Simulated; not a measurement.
# Run report: C$_{2}$H$_{3}$Si (charge +1), single-point calculation

- system: C$_{2}$H$_{3}$Si, charge +1
- method: RKS r2SCAN-D4/def2-TZVPP

The geometry comes from this level: PBE0-D4/def2-TZVP.

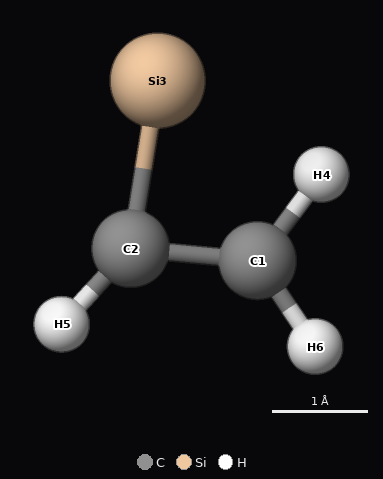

Figure 1. The structure as given in the input (ball-and-stick view, seen on its broad side; atoms are numbered from 1 in the order of the input). Bond lengths as drawn: C–C 1.34 Å, C–H 1.08 to 1.13 Å and C–Si 1.79 Å.

Key numbers

| quantity | value |
| --- | --- |
| outcome | converged |
| total energy | −9989.2349 eV |
| mean-field energy | −9989.2165 eV |
| dispersion energy | −0.0185 eV |
| SCF solution under orbital rotations | stable |
| hardware | 2 threads of Intel Xeon @ 2.50GHz, 11 GiB of memory available, shared host |
| wall time | 3 s (CPU time 5.3 s) |
| peak memory | 0.17 GiB |

Input
```yaml
crystal:
  periodic: [false, false, false]
  atoms:
    - {symbol: C, position_ang: [-0.548081, 0.255524, -0.028820]}
    - {symbol: C, position_ang: [0.760065, -0.035257, -0.060821]}
    - {symbol: Si, position_ang: [0.291937, -1.671718, 0.498666]}
    - {symbol: H, position_ang: [-1.309765, -0.516801, 0.286306]}
    - {symbol: H, position_ang: [1.564900, 0.626935, -0.345294]}
    - {symbol: H, position_ang: [-1.053339, 1.189264, -0.275089]}
basis:
  gaussian: {orbitals: def2-TZVPP}
total_charge: 1
hamiltonian: {xc: r2scan, dispersion: d4}
```

Run as:
```bash
dft run in.yaml --threads 2 --pin off --events-out ev --progress --plain --max-ram 4352MiB
```

The program's output
```
Functional definition: r2SCAN
  name "r2SCAN"
  cite "Furness, Kaplan, Ning, Perdew & Sun, J. Phys. Chem. Lett. 11, 8208 (2020) doi:10.1021/acs.jpclett.0c02405"
  cite "Furness, Kaplan, Ning, Perdew & Sun, J. Phys. Chem. Lett. 11, 9248 (2020) doi:10.1021/acs.jpclett.0c03077"
  parent r2scan
  parameter k0 = 0.174
  parameter k1 = 0.065
  parameter a1 = 4.9479
  exchange = r2scan_x(k0 = k0, k1 = k1, a1 = a1)
  correlation = r2scan_c
825 factors; their error is unknown
mean field evaluation 1: about -9972.2310 eV, gradient 8.2e1 eV
mean field evaluation 2: about -9875.3925 eV, gradient 1.7e2 eV
mean field evaluation 4: about -9988.4959 eV, gradient 1.6e1 eV
mean field evaluation 8: about -9989.2407 eV, gradient 1.1e-1 eV
mean field evaluation 16: about -9989.2165 eV, gradient 6.7e-4 eV
mean field -9989.21648690 eV, -367.0969349596 hartree, gradient 2.5e-5 eV, S^2 0.000000; 0 other end points of the search recorded, 0 dependent functions left out
reference -9989.21649690 eV, -367.0969353271 hartree; 14, 14 occupied and 132, 132 virtual orbitals, 825 factors
Total energy: -9989.23494778 eV, -367.0976133842 hartree
```
